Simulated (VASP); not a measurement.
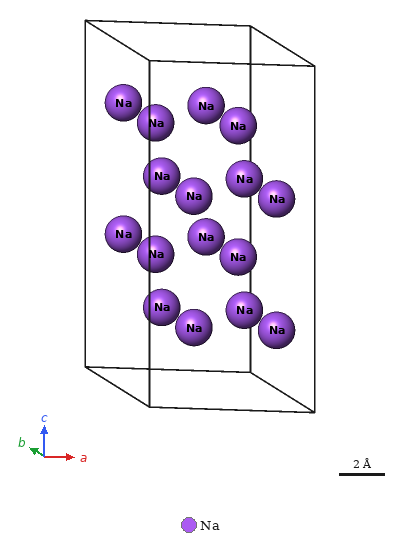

Fig. 1: The structure as given in the input (spheres-only view of the 2 × 2 repeat of the cell, with the vacuum cut short, seen slightly off an axis).

## Workfunction calculation, with input and output: Na

- system: Na (slab, 4 atoms in the cell)
- method: Kohn-Sham DFT of a periodic cell, PBE, VASP PAW PBE potentials, recommended, no spin polarisation (VASP 6.6.1)

The structure derives from an entry of the Crystallography Open Database. It belongs to a series of runs on one base structure; here: the (0 0 1) slab of Na, cut from the database cell, not relaxed.

INCAR
```
PREC = Accurate
ENCUT = 520
EDIFF = 1E-6
ISMEAR = 0
SIGMA = 0.05
LREAL = F
LASPH = T
NELM = 60
ALGO = Normal
ISIF = 2
LWAVE = F
LCHARG = T
LDIPOL = T
IDIPOL = 3
DIPOL = 0.5 0.5 0.500
GGA = PE
LELF = T
LVHAR = T
LVACPOTAV = T
```

KPOINTS
```
Automatic mesh
0
Gamma
  8 8 1
```

POSCAR
```
Na
1.0
    3.7670009976      0.0000000000      0.0000000000
   -1.8835004988      3.2623185600      0.0000000000
    0.0000000000      0.0000000000     24.2310000000
Na
4
Direct
    0.6666666667      0.3333333334      0.3095208617
    0.3333333333      0.6666666666      0.4365069539
    0.6666666667      0.3333333334      0.5634930461
    0.3333333333      0.6666666666      0.6904791383
```

Launch command:
```bash
cat potpaw_PBE.64/Na_pv/POTCAR > POTCAR
mpirun -np 1 vasp_std > vasp.out
```

OSZICAR
```
N       E                     dE             d eps       ncg     rms          rms(c)
DAV:   1     0.146064427943E+03    0.14606E+03   -0.14556E+04   512   0.124E+03
DAV:   2     0.226919063660E+01   -0.14380E+03   -0.14211E+03   372   0.316E+02
DAV:   3    -0.489965163716E+01   -0.71688E+01   -0.70905E+01   456   0.926E+01
DAV:   4    -0.506953830767E+01   -0.16989E+00   -0.16683E+00   386   0.115E+01
DAV:   5    -0.507671647271E+01   -0.71782E-02   -0.71773E-02   446   0.223E+00    0.685E-01
DAV:   6    -0.493012731315E+01    0.14659E+00   -0.45879E-01   414   0.200E+00    0.350E-01
DAV:   7    -0.491621936475E+01    0.13908E-01   -0.31507E-02   390   0.984E-01    0.221E-01
DAV:   8    -0.491063669322E+01    0.55827E-02   -0.23470E-02   368   0.558E-01    0.570E-02
DAV:   9    -0.491049011634E+01    0.14658E-03   -0.73762E-03   372   0.323E-01    0.550E-02
DAV:  10    -0.491068703557E+01   -0.19692E-03   -0.60671E-03   378   0.220E-01    0.236E-02
DAV:  11    -0.491040142209E+01    0.28561E-03   -0.74685E-04   376   0.903E-02    0.177E-02
DAV:  12    -0.491039083422E+01    0.10588E-04   -0.30897E-04   374   0.683E-02    0.811E-03
DAV:  13    -0.491030182439E+01    0.89010E-04   -0.73166E-05   378   0.388E-02    0.557E-03
DAV:  14    -0.491039156551E+01   -0.89741E-04   -0.57435E-05   324   0.209E-02    0.405E-03
DAV:  15    -0.491042004212E+01   -0.28477E-04   -0.99320E-06   320   0.118E-02    0.401E-03
DAV:  16    -0.491046916980E+01   -0.49128E-04   -0.55148E-05   336   0.167E-02    0.228E-03
DAV:  17    -0.491047456433E+01   -0.53945E-05   -0.42377E-06   296   0.820E-03    0.975E-04
DAV:  18    -0.491048244521E+01   -0.78809E-05   -0.12685E-06   288   0.392E-03    0.418E-04
DAV:  19    -0.491048377600E+01   -0.13308E-05   -0.27508E-07   258   0.231E-03    0.241E-04
DAV:  20    -0.491048381422E+01   -0.38226E-07   -0.20303E-08   194   0.977E-04
   1 F= -.49104838E+01 E0= -.49086564E+01  d E =-.365492E-02
```

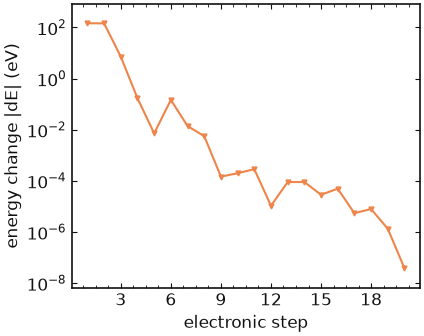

Fig. 2: Convergence of the self-consistent field: energy change |dE| against the electronic step. It takes 20 electronic steps. The density is held fixed in the first few steps, and dE rises again when its update begins.

Parts of OUTCAR
```
PREC = Accurate
   ENCUT = 520
   EDIFF = 1E-6
   ISMEAR = 0
   LREAL = F
   LASPH = T
   NELM = 60
   ISIF = 2
   GGA = PE

 ion  position               nearest neighbor table
   1  0.667  0.333  0.310-
   2  0.333  0.667  0.437-
   3  0.667  0.333  0.563-
   4  0.333  0.667  0.690-

  LATTYP: Found a hexagonal cell.
 ALAT       =     3.7670009976
 C/A-ratio  =     6.4324379036

  Lattice vectors:

 A1 = (   3.7670009976,   0.0000000000,   0.0000000000)
 A2 = (  -1.8835004988,   3.2623185600,   0.0000000000)
 A3 = (   0.0000000000,   0.0000000000,  24.2310000000)

Analysis of symmetry for initial positions (statically):
=====================================================================
 Subroutine PRICEL returns:
 Original cell was already a primitive cell.

 Routine SETGRP: Setting up the symmetry group for a
 hexagonal supercell.

 Subroutine GETGRP returns: Found 12 space group operations
 (whereof 12 operations were pure point group operations)
 out of a pool of 24 trial point group operations.

The static configuration has the point symmetry D_3d.

Analysis of symmetry for dynamics (positions and initial velocities):
=====================================================================
 Subroutine PRICEL returns:
 Original cell was already a primitive cell.

 Routine SETGRP: Setting up the symmetry group for a
 hexagonal supercell.

 Subroutine GETGRP returns: Found 12 space group operations
 (whereof 12 operations were pure point group operations)
 out of a pool of 24 trial point group operations.

The dynamic configuration has the point symmetry D_3d.

 Subroutine INISYM returns: Found 12 space group operations
 (whereof 12 operations are pure point group operations),
 and found     1 'primitive' translations

----------------------------------------------------------------------------------------

                                     Primitive cell

  volume of cell :     297.7786

  direct lattice vectors                    reciprocal lattice vectors
     3.767000998  0.000000000  0.000000000     0.265463163  0.153265229  0.000000000
    -1.883500499  3.262318560  0.000000000     0.000000000  0.306530457  0.000000000
     0.000000000  0.000000000 24.231000000     0.000000000  0.000000000  0.041269448

  length of vectors
     3.767000998  3.767000998 24.231000000     0.306530457  0.306530457  0.041269448

  position of ions in fractional coordinates (direct lattice)
     0.666666667  0.333333333  0.309520862
     0.333333333  0.666666667  0.436506954
     0.666666667  0.333333333  0.563493046
     0.333333333  0.666666667  0.690479138

  ion indices of the primitive-cell ions
   primitive index   ion index
                 1           1
                 2           2
                 3           3
                 4           4

----------------------------------------------------------------------------------------

 KPOINTS: Automatic mesh

Automatic generation of k-mesh.
 Grid dimensions read from file:
 generate k-points for:    8    8    1

 Generating k-lattice:

  Cartesian coordinates                     Fractional coordinates (reciprocal lattice)
     0.033182895  0.019158154  0.000000000     0.125000000  0.000000000  0.000000000
     0.000000000  0.038316307  0.000000000     0.000000000  0.125000000  0.000000000
     0.000000000  0.000000000  0.041269448     0.000000000  0.000000000  1.000000000

  Length of vectors
     0.038316307  0.038316307  0.041269448

  Shift w.r.t. Gamma in fractional coordinates (k-lattice)
     0.000000000  0.000000000  0.000000000

 Subroutine IBZKPT returns following result:
 ===========================================

 Found     10 irreducible k-points:

 Following reciprocal coordinates:
            Coordinates               Weight
  0.000000  0.000000  0.000000      1.000000
  0.125000  0.000000  0.000000      6.000000
  0.250000  0.000000  0.000000      6.000000
  0.375000 -0.000000  0.000000      6.000000
  0.500000  0.000000  0.000000      3.000000
  0.125000  0.125000  0.000000      6.000000
  0.250000  0.125000  0.000000     12.000000
  0.375000  0.125000  0.000000     12.000000
  0.250000  0.250000  0.000000      6.000000
  0.375000  0.250000  0.000000      6.000000
   k-points           NKPTS =     10   k-points in BZ     NKDIM =     10   number of bands    NBANDS=     18
   number of dos      NEDOS =    301   number of ions     NIONS =      4
   total plane-waves  NPLWV = 141120
   dimension x,y,z NGX =    28 NGY =   28 NGZ =  180
   dimension x,y,z NGXF=    56 NGYF=   56 NGZF=  360
   ions per type =               4
   NGX,Y,Z   is equivalent  to a cutoff of  12.36, 12.36, 12.35 a.u.
   NGXF,Y,Z  is equivalent  to a cutoff of  24.71, 24.71, 24.70 a.u.
 SYSTEM =  unknown system
   PREC   = accura    normal or accurate (medium, high low for compatibility)
   ISTART =      0    job   : 0-new  1-cont  2-samecut
   ICHARG =      2    charge: 1-file 2-atom 10-const
   ISPIN  =      1    spin polarized calculation?
   LNONCOLLINEAR =      F non collinear calculations
   LSORBIT =      F    spin-orbit coupling
   LASPH  =      T    aspherical Exc in radial PAW
   ENCUT  =  520.0 eV  38.22 Ry    6.18 a.u.   7.00  7.00 45.05*2*pi/ulx,y,z
   NELM   =     60;   NELMIN=  2; NELMDL= -5     # of ELM steps
   EDIFF  = 0.1E-05   stopping-criterion for ELM
   LREAL  =      F    real-space projection
   EDIFFG = 0.1E-04   stopping-criterion for IOM
   NSW    =      0    number of steps for IOM
   IBRION =     -1    ionic relax: 0-MD 1-quasi-New 2-CG
   NFREE  =      0    steps in history (QN), initial steepest desc. (CG)
   ISIF   =      2    stress and relaxation
   ISYM   =      2    0-nonsym 1-usesym 2-fastsym
   POTIM  = 0.5000    time-step for ionic-motion
   TEBEG  =    0.0;   TEEND  =   0.0 temperature during run
   PSTRESS=    0.0 pullay stress
   NELECT =      28.0000    total number of electrons
   NUPDOWN=      -1.0000    fix difference up-down
   EMIN   =  10.00;   EMAX   =-10.00  energy-range for DOS
   EFERMI =   0.00;   METHOD = LEGACY
   ISMEAR =     0;   SIGMA  =   0.05  broadening in eV -4-tet -1-fermi 0-gaus
   EFERMI_NEDOS =   21; number of points for ismear=-14 and -15
   IALGO  =     38    algorithm
   IMIX   =      4    mixing-type and parameters
     AMIX     =   0.40;   BMIX     =  1.00
     AMIX_MAG =   1.60;   BMIX_MAG =  1.00
  volume/ion in A,a.u.               =      74.44       502.38
  Fermi-wavevector in a.u.,A,eV,Ry     =   0.744440  1.406788  7.540225  0.554191
  Thomas-Fermi vector in A             =   1.839792
   LORBIT       =      0    0 simple, 1 ext, 2 COOP (PROOUT), +10 PAW based schemes
   GGA     = PE    functional components
   LHFCALC =     F    Hartree Fock is set to
   AEXX    =    0.0000 exact exchange contribution
   IVDW    =     0    specifies the selected vdW correction
   LEPSILON=     F    determine dielectric tensor
   LRPA    =     F    only Hartree local field effects (RPA)
 non-spin polarized calculation
 Gauss-broadening in eV      SIGMA  =   0.05
  energy-cutoff  :      520.00
  volume of cell :      297.78
 maximum number of plane-waves:      8051
 NGX is ok and might be reduce to    28
   NGX = 13   NGY = 13   NGZ = 91

 dipolmoment           0.000000      0.000000     -0.000000 electrons x Angstroem

 number of electron      28.0000020 magnetization

 dipolmoment           0.000000      0.000000      0.000000 electrons x Angstroem

 Free energy of the ion-electron system (eV)
  ---------------------------------------------------
  ext. energy  EPLUGINS =         0.00000000
  ---------------------------------------------------
  free energy    TOTEN  =        -4.91048381 eV

  energy without entropy =       -4.90682889  energy(sigma->0) =       -4.90865635

 E-fermi :  -1.2826     XC(G=0):  -3.8719     alpha+bet : -2.3433

 val. band max:       -1.3194253523   @ k =   0.2500   0.1250   0.0000
 cond. band min:      -1.1259508078   @ k =   0.2500   0.2500   0.0000
 fundamental gap:      0.1934745446
 Fermi energy:        -1.2826345525

 k-point     1 :       0.0000    0.0000    0.0000
  band No.  band energies     occupation
      1     -26.3753      2.00000
      2     -26.3752      2.00000
      3     -26.3457      2.00000
      4     -26.3457      2.00000
      5     -26.3457      2.00000
      6     -26.3457      2.00000
      7     -26.0893      2.00000
      8     -26.0732      2.00000
      9     -26.0709      2.00000
     10     -26.0709      2.00000
     11     -26.0686      2.00000
     12     -26.0686      2.00000
     13      -4.2379      2.00000
     14      -3.7709      2.00000
     15      -2.8625      2.00000
     16      -1.7141      2.00000
     17      -0.6040      0.00000
     18       0.7427      0.00000

 k-point     2 :       0.1250    0.0000    0.0000
  band No.  band energies     occupation
      1     -26.3748      2.00000
      2     -26.3748      2.00000
      3     -26.3493      2.00000
      4     -26.3493      2.00000
      5     -26.3466      2.00000
      6     -26.3466      2.00000
      7     -26.0884      2.00000
      8     -26.0757      2.00000
      9     -26.0723      2.00000
     10     -26.0719      2.00000
     11     -26.0719      2.00000
     12     -26.0694      2.00000
     13      -4.0105      2.00000
     14      -3.5451      2.00000
     15      -2.6390      2.00000
     16      -1.4936      2.00000
     17      -0.3950      0.00000
     18       0.9596      0.00000

 k-point     3 :       0.2500    0.0000    0.0000
  band No.  band energies     occupation
      1     -26.3736      2.00000
      2     -26.3736      2.00000
      3     -26.3580      2.00000
      4     -26.3580      2.00000
      5     -26.3487      2.00000
      6     -26.3487      2.00000
      7     -26.0873      2.00000
      8     -26.0840      2.00000
      9     -26.0795      2.00000
     10     -26.0743      2.00000
     11     -26.0727      2.00000
     12     -26.0712      2.00000
     13      -3.3343      2.00000
     14      -2.8737      2.00000
     15      -1.9745      2.00000
     16      -0.8387      0.00000
     17       0.2326      0.00000
     18       1.5902      0.00000

 k-point     4 :       0.3750   -0.0000    0.0000
  band No.  band energies     occupation
      1     -26.3724      2.00000
      2     -26.3724      2.00000
      3     -26.3667      2.00000
      4     -26.3667      2.00000
      5     -26.3508      2.00000
      6     -26.3508      2.00000
      7     -26.0929      2.00000
      8     -26.0913      2.00000
      9     -26.0806      2.00000
     10     -26.0766      2.00000
     11     -26.0737      2.00000
     12     -26.0731      2.00000
     13      -2.2260      2.00000
     14      -1.7737      2.00000
     15      -0.8900      0.00000
     16       0.2046      0.00000
     17       1.2474      0.00000
     18       1.2822      0.00000

 k-point     5 :       0.5000    0.0000    0.0000
  band No.  band energies     occupation
      1     -26.3719      2.00000
      2     -26.3719      2.00000
      3     -26.3702      2.00000
      4     -26.3702      2.00000
      5     -26.3517      2.00000
      6     -26.3517      2.00000
      7     -26.0965      2.00000
      8     -26.0945      2.00000
      9     -26.0792      2.00000
     10     -26.0776      2.00000
     11     -26.0745      2.00000
     12     -26.0739      2.00000
     13      -0.7758      0.00000
     14      -0.6526      0.00000
     15      -0.3694      0.00000
     16      -0.2263      0.00000
     17       0.6042      0.00000
     18       0.7823      0.00000

 [... the levels of 4 k-points are left out ...]

 k-point    10 :       0.3750    0.2500    0.0000
  band No.  band energies     occupation
      1     -26.3715      2.00000
      2     -26.3715      2.00000
      3     -26.3658      2.00000
      4     -26.3658      2.00000
      5     -26.3593      2.00000
      6     -26.3593      2.00000
      7     -26.0920      2.00000
      8     -26.0903      2.00000
      9     -26.0856      2.00000
     10     -26.0825      2.00000
     11     -26.0766      2.00000
     12     -26.0750      2.00000
     13      -0.1537      0.00000
     14      -0.0121      0.00000
     15       0.2478      0.00000
     16       0.3909      0.00000
     17       1.2190      0.00000
     18       1.2652      0.00000

------------------------ aborting loop because EDIFF is reached ----------------------------------------

  FORCE on cell =-STRESS in cart. coord.  units (eV):
  Direction    XX          YY          ZZ          XY          YZ          ZX
  --------------------------------------------------------------------------------------
  -------------------------------------------------------------------------------------
  Total       -0.1698257     -0.1698257     -0.3914102     -0.0000000      0.0000000      0.0000000
  in kB       -0.9137358     -0.9137358     -2.1059561     -0.0000000      0.0000000      0.0000000
  external PRESSURE =      -1.3111426 kB  Pullay stress =       0.0000000 kB

 VOLUME and BASIS-vectors are now :
 -----------------------------------------------------------------------------
  energy-cutoff  :      520.00
  volume of cell :      297.78
      direct lattice vectors                 reciprocal lattice vectors
     3.767000998  0.000000000  0.000000000     0.265463163  0.153265229  0.000000000
    -1.883500499  3.262318560  0.000000000     0.000000000  0.306530457  0.000000000
     0.000000000  0.000000000 24.231000000     0.000000000  0.000000000  0.041269448

 POSITION                                       TOTAL-FORCE (eV/Angst)
 -----------------------------------------------------------------------------------
      1.88350      1.08744      7.50000        -0.000000      0.000000      0.022463
     -0.00000      2.17488     10.57700         0.000000     -0.000000      0.058544
      1.88350      1.08744     13.65400         0.000000      0.000000     -0.058544
     -0.00000      2.17488     16.73100        -0.000000      0.000000     -0.022463
 -----------------------------------------------------------------------------------
    total drift:                                0.000000      0.000000      0.000000

  FREE ENERGIE OF THE ION-ELECTRON SYSTEM (eV)
  ---------------------------------------------------
  free  energy   TOTEN  =        -4.9104838142 eV

  energy  without entropy=       -4.9068288922  energy(sigma->0) =       -4.90865635

 vacuum level on the upper side and lower side of the slab         1.662         1.662
```

CONTCAR
```
Na
   1.00000000000000
     3.7670009975999998    0.0000000000000000    0.0000000000000000
    -1.8835004987999999    3.2623185600000002    0.0000000000000000
     0.0000000000000000    0.0000000000000000   24.2310000000000016
  Na
     4
Direct
     0.6666666667000030    0.3333333333999988    0.3095208617000011
     0.3333333332999970    0.6666666666000012    0.4365069539000004
     0.6666666667000030    0.3333333333999988    0.5634930460999996
     0.3333333332999970    0.6666666666000012    0.6904791382999989

  0.00000000E+00  0.00000000E+00  0.00000000E+00
  0.00000000E+00  0.00000000E+00  0.00000000E+00
  0.00000000E+00  0.00000000E+00  0.00000000E+00
  0.00000000E+00  0.00000000E+00  0.00000000E+00
```

Summary

| quantity | value |
| --- | --- |
| outcome | converged |
| electrons treated | 28 |
| free energy | −4.9105 eV |
| Fermi energy of the self-consistent step | −1.283 eV |
| gap on the k-point mesh | none (metallic) |
| largest force (length of the vector) | 0.059 eV/Å |
| hardware | 1 thread of Intel Xeon (Sapphire Rapids), 360 GiB of memory available, shared host |
| wall time | 73 s |
| peak memory | 0.35 GiB |
